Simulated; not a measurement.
# CuI (Marshite, F-43m): from the cell to its phonons, part 2 of 2

Aim: the vibrations of CuI (Marshite, F-43m), their spectra, and whether the structure is stable.

DFT LDA, scalar-relativistic, plane waves, PseudoDojo norm-conserving pseudopotentials.

So far. Step 6 (Relaxing to small forces for the phonons, k-mesh …): The forces vanish by symmetry and the pressure is -0.004 GPa, within the tolerances set. The cell now holds 25.06 Å³/atom. Step 7 (Linear response at the zone centre): Before it was imposed, the acoustic sum rule was missed by 8.8e-4 eV/Å² and the charge sum rule by 5.5e-4 e. Small misses are needed for a sound result but don't prove that mesh and cutoff are converged. The relaxed cell has a = 5.853 Å (conventional setting).

The database entry behind the starting cell differs from later determinations by our own check (about 0.15 % long (mineral sample)), so it need not match the best structure at ambient conditions.

In doubt: a PseudoDojo file used here is known to give poor structures and forces, which bears on pressures, cells, forces and phonons.

**8. Response at finite wavevector**

Stability and thermal properties need the whole zone. Linear response on a 2×2×2 q mesh gives force constants as far as a supercell of that size would, and the tensors from the zone-centre run are typed in so that the long-range dipole term is interpolated apart.

Input file input.yaml:

```yaml
crystal:
  lattice:
    - [0.0, 2.9262517016, 2.9262517016]
    - [2.9262517016, 0.0, 2.9262517016]
    - [2.9262517016, 2.9262517016, 0.0]
  atoms:
    - { symbol: Cu, position: [0.25, 0.25, 0.25] }
    - { symbol: I, position: [0.0, 0.0, 0.0] }
kpoints:
  mp_grid: { grid: [12, 12, 12] }
hamiltonian:
  xc: lda
  pseudopotentials: { kind: nc, accuracy: standard }
scf:
  occupations: { method: fixed }
output:
  eigenvalues: true
phonons:
  method: dfpt
  qmesh: [2, 2, 2]
  temperatures: { t_max: 1000, t_step: 50 }
  qpath:
    path:
      - [[0.0, 0.0, 0.0], [-0.5, -0.5, 0.0], [-0.375, -0.375, 0.25]]
      - [[-0.375, 0.0, 0.375], [0.0, 0.0, 0.0], [0.0, 0.0, 0.5], [-0.5, -0.25, 0.25], [-0.5, -0.5, 0.0]]
    npoints: 10
  non_analytic_term:
    high_frequency_dielectric_tensor: [[6.9022, 0.0, 0.0], [0.0, 6.9022, 0.0], [0.0, 0.0, 6.9022]]
    born_effective_charges:
      - { species: Cu, tensor: [[0.9568, 0.0, 0.0], [0.0, 0.9568, 0.0], [0.0, 0.0, 0.9568]] }
      - { species: I, tensor: [[-0.9568, 0.0, 0.0], [0.0, -0.9568, 0.0], [0.0, 0.0, -0.9568]] }
    source: "zone-centre run at this cell"
```

Run with:

```console
dft run input.yaml --threads 4 --pin off --max-ram 10240MiB --backend cpu --events-out ev --progress --plain --runs-dir out
```

It took 2.1 min on 4 threads of Arm Neoverse V2, shared host; peak memory 3.4 GiB; 8.1 min of CPU time.

Numbers from this step:

```yaml
sum_rule_residual_before_enforcement: 1.50e-5 eV/Å²
lowest_frequency_on_the_path: 0 cm⁻¹
highest_frequency_on_the_path_or_at_a_solved_wavevector: 172.5 cm⁻¹
mean_frequency: 115.5 cm⁻¹
debye_temperature_second_moment: 235 K
logarithmic_mean_frequency: 100.6 cm⁻¹
lowest_mode_on_the_q_mesh_acoustic_modes_at_gamma_apart: 39.04 cm⁻¹
zero_point_energy_per_atom: 21.49 meV
heat_capacity_at_300_k: 24.20 J/(mol atoms K)
vibrational_entropy_at_300_k: 43.50 J/(mol atoms K)
```

Frequencies (cm⁻¹) solved at each irreducible wavevector; negative means imaginary. Frequencies by wavevector, by row:

```csv
q in reciprocal lattice units,star,mode 1,mode 2,mode 3,mode 4,mode 5,mode 6
0 0 0,1,0,0,0,156.2,156.2,156.2
0 0 -0.5,4,39,39,121.6,160.9,161.5,161.5
0 -0.5 -0.5,3,54.4,54.4,142.2,143.9,166.4,166.4
```

Interpolated from a 2×2×2 q mesh, rough between the solved points, with the LO-TO term (at Γ the limit along the path; where Γ stands inside the path, tables give the limit on arrival). The phonon branches at the labelled points (cm⁻¹):

```
    point  branch 1  branch 2  branch 3  branch 4  branch 5  branch 6
        Γ         0         0         0       156       156       166
        X        54        54       142       144       166       166
        U        51        74       129       142       165       172
jump to K        51        74       129       142       165       172
        Γ         0         0         0       156       156       166
        L        39        39       122       161       162       162
        W        65        69       133       134       169       170
        X        54        54       142       144       166       166
```

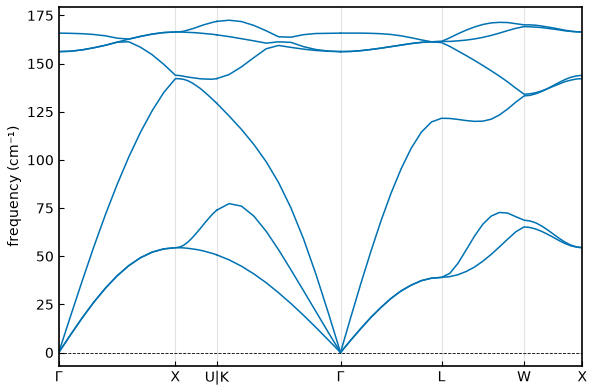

Phonon branches along the path.

The phonon density of states has structure finer than the step of the table below, so its rows give means over 10 cm⁻¹, whole bins alone (the curve runs from 1 to 173 cm⁻¹). Peaks (cm⁻¹: height): 53.0: 0.0625, 119.0: 0.0546, 165.0: 0.243.

Tetrahedra on a 18×18×18 mesh, mean over bins of 2 cm-1. Interpolated from a 2×2×2 q mesh, rough between the solved points. Phonon density of states against wavenumber; means over each step:

```
wavenumber (cm⁻¹)  phonon density of states (1/cm⁻¹/cell)
               10                                 0.00134
               20                                 0.00606
               30                                  0.0170
               40                                  0.0471
               50                                  0.0598
               60                                  0.0390
               70                                  0.0346
               80                                 0.00658
               90                                 0.00676
              100                                  0.0108
              110                                  0.0192
              120                                  0.0357
              130                                  0.0139
              140                                  0.0169
              150                                  0.0394
              160                                   0.146
```

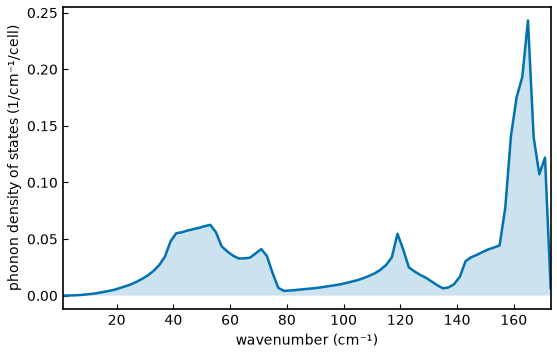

Phonon density of states against wavenumber.

The partial phonon density of states has structure finer than the step of the table below, so its rows give means over 20 cm⁻¹, whole bins alone (the curve runs from -10 to 188 cm⁻¹). Peaks (cm⁻¹: height): Cu 49.6: 0.0265, 119.2: 0.0229, 163.9: 0.115; I 48.4: 0.0357, 119.2: 0.0206, 163.9: 0.0876.

Phonopy on the run's constants, 17x17x17 mesh, Gaussian sigma 2.0 cm-1. Interpolated from a 2×2×2 q mesh, rough between the solved points. The partial phonon density of states by wavenumber; means over each step; values in 1/cm⁻¹/cell:

```
wavenumber (cm⁻¹)       Cu        I
                0   9.4e-5   1.9e-4
               20  0.00247  0.00447
               40   0.0176   0.0259
               60   0.0193   0.0236
               80  0.00634  0.00733
              100  0.00526  0.00609
              120   0.0139   0.0134
              140   0.0105   0.0100
              160   0.0675   0.0521
```

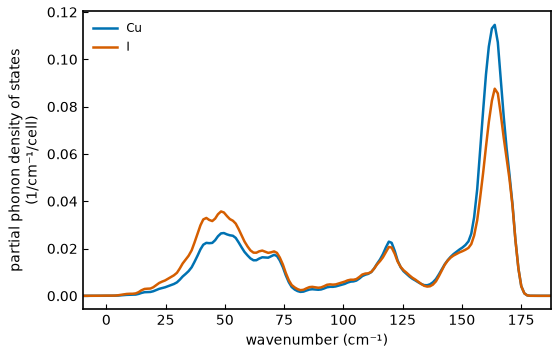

Partial phonon density of states, plotted against wavenumber.

Second derivatives of the energy by pair, one row for each kind of neighbour of each atom listed. Each entry sums the pair over the periodic images of the supercell that the q mesh stands for, and in a polar crystal it holds the long-range dipole part too. Force constants by pair, by row:

| atom | neighbour | distance (Å) | third of the trace (eV/Å²) | along the pair's line (eV/Å²) |
| --- | --- | --- | --- | --- |
| Cu1 | itself | 0 | 4.005 | – |
| Cu1 | I | 2.534 | -0.9873 | -2.966 |
| Cu1 | Cu | 4.138 | -0.0299 | -0.2256 |
| Cu1 | I | 4.853 | 0.0373 | 0.0646 |
| Cu1 | Cu | 5.853 | -0.0261 | -0.0261 |
| I2 | itself | 0 | 6.845 | – |
| I2 | Cu | 2.534 | -0.9873 | -2.966 |
| I2 | I | 4.138 | -0.5042 | -1.531 |
| I2 | Cu | 4.853 | 0.0373 | 0.0646 |
| I2 | I | 5.853 | -0.0191 | -0.0191 |

Harmonic thermodynamic functions per atom, from the density of states. Interpolated from a 2×2×2 q mesh, rough between the solved points. Thermodynamic functions, by row:

```csv
T (K),F_vib (meV/atom),S (J/mol-atom/K),C_V (J/mol-atom/K)
0,21.49,0,0
50,19.98,7.902,11.57
100,12.98,18.8,19.44
200,-14.97,33.85,23.32
300,-55.36,43.5,24.2
400,-104.2,50.52,24.52
500,-159.6,56.01,24.67
600,-220,60.51,24.75
700,-284.8,64.33,24.8
800,-353.2,67.64,24.83
900,-424.8,70.57,24.86
1000,-499.4,73.19,24.87
```

Harmonic mean-square displacement, third of the trace. Interpolated from a 2×2×2 q mesh, rough between the solved points. Mean square displacements, by row:

```
T (K)  Cu1 U_eq (Å²)  I2 U_eq (Å²)
    0        0.00293       0.00173
  100        0.00762       0.00526
  300        0.02125       0.01498
  600        0.04219       0.02981
```

Symmetry leaves 3 wavevectors to solve. The lowest mode among them, the acoustic zeros apart, lies at q = (0, 0, -0.5) and is real, 39.0 cm⁻¹.

**9. Another isotope**

An isotope changes the mass and not the force constants, so no new electronic calculation is needed; the shifts show which modes move this element.

The same force constants with the mass of Cu changed from 63.546 to 64.928 u (phonopy, no LO-TO term). Both lists are sorted by frequency; levels can cross, so a row need not hold one and the same mode. Modes under 3 cm⁻¹ are left out. Isotope shifts, by row:

```csv
q,rank,natural mass (cm⁻¹),changed mass (cm⁻¹)
0 0 0,4,156.2,155.1
0 0 0,5,156.2,155.1
0 0 0,6,156.2,155.1
0 0 -0.5,1,39.04,38.88
0 0 -0.5,2,39.04,38.88
0 0 -0.5,3,121.6,120.8
0 0 -0.5,4,160.9,160.2
0 0 -0.5,5,161.5,160.4
0 0 -0.5,6,161.5,160.4
0 -0.5 -0.5,1,54.41,54.12
0 -0.5 -0.5,2,54.41,54.12
0 -0.5 -0.5,3,142.2,140.7
0 -0.5 -0.5,4,143.9,143.9
0 -0.5 -0.5,5,166.4,165.4
0 -0.5 -0.5,6,166.4,165.4
```

A mode of this element alone would shift by -1.07 %. The highest zone-centre frequency without the field goes from 156.2 to 155.1 cm⁻¹ (-0.7 %). The product of the frequency ratios over all optical modes at Γ is 0.979; the product rule, (m/m′)^(3k/2) (M′/M)^(3/2) with k = 1 such atoms and M the mass of the cell, gives 0.979.

**10. Outcome**

```yaml
space_group_after_relaxation_within_0p01_a: F-43m
volume_per_atom: 25.1 Å³
gap_on_the_k_mesh: 1.21 eV
highest_optical_mode_at_the_zone_centre_no_lo_to_term: 156 cm⁻¹
top_of_the_zone_centre_spectrum_with_the_field: 166 cm⁻¹
lowest_optical_zone_centre_mode: 156 cm⁻¹
mean_high_frequency_dielectric_constant: 6.90
mean_static_dielectric_constant: 7.77
largest_born_charge_third_of_the_trace: 0.957 e
lowest_mode_on_the_q_mesh_acoustic_modes_at_gamma_apart: 39.0 cm⁻¹
highest_frequency_on_the_path_or_at_a_solved_wavevector: 172 cm⁻¹
zero_point_energy_per_atom: 21.5 meV
heat_capacity_at_300_k: 24.2 J/(mol atoms K)
vibrational_entropy_at_300_k: 43.5 J/(mol atoms K)
debye_temperature_second_moment: 235 K
imaginary_modes_on_the_2x2x2_q_mesh: none
```

In words: The structure is a minimum as far as tested: no mode is imaginary at the 3 irreducible wavevectors of the 2×2×2 mesh, and the softest away from the acoustic zeros lies at 39 cm⁻¹. Without the field, the optical modes at Γ form one degenerate level at 156 cm⁻¹. The highest mode in this list at Γ, 156.2 cm⁻¹, has its largest share on Cu (67 % of the kinetic energy). With the macroscopic field of the longitudinal modes the top of the zone-centre spectrum lies at 166 cm⁻¹, against 156 cm⁻¹ without it. Lattice motion raises the mean dielectric constant from 6.902 to 7.772. The strongest infrared line is at 156 cm⁻¹. Averaged over orientations, the strongest Raman line at 532 nm and 300 K is at 156 cm⁻¹, among the modes without the field; their longitudinal partners can be Raman active too. The tensors are the static, non-resonant ones, while 532 nm light (2.33 eV) lies above the computed gap. The q mesh stands for a supercell only 8.3 Å across, so branches between the solved wavevectors are rough. Magnetic starts were tried first and their moments did not last, so the runs shown are non-magnetic; if the real compound is magnetic, its cell and modes can differ much. The program warns that the interpolation holds no quadrupole term, so branches close to Γ can be off in this crystal. Spin-orbit coupling is left out, which can matter for the heavy elements here. These are harmonic frequencies at zero temperature: anharmonic shifts, linewidths and thermal expansion are left out.

Calculation against experiment:

```
                      quantity  measured  LDA, PseudoDojo NC
        lattice constant a (Å)     6.053      5.853 (-3.3 %)
Raman mode, TO at Gamma (cm⁻¹)     133.3       156 (+17.2 %)
```

Measured values from arxiv:2305.18931 (2023).

Verdict: The lattice constant a is off by -3.3 %. The Raman mode is off by +17.2 %: a clear miss. The grades are ours: good and fair within 0.7 and 1.5 % for the lattice constant a and 3 and 7 % for the Raman mode. Zero-point motion and thermal expansion (measured at up to 10 K) are not in the computed lattice constants and Raman mode.

[Logs are printed without paths, hosts, clocks, repeated set-up lines and the standing remarks that a program may print on its own settings, such as how far it seeks lower states.]

[Hosts, paths, dates, database ids (printed as entryN), source tags and the programs' standing remarks are cut or masked in the printed files.]
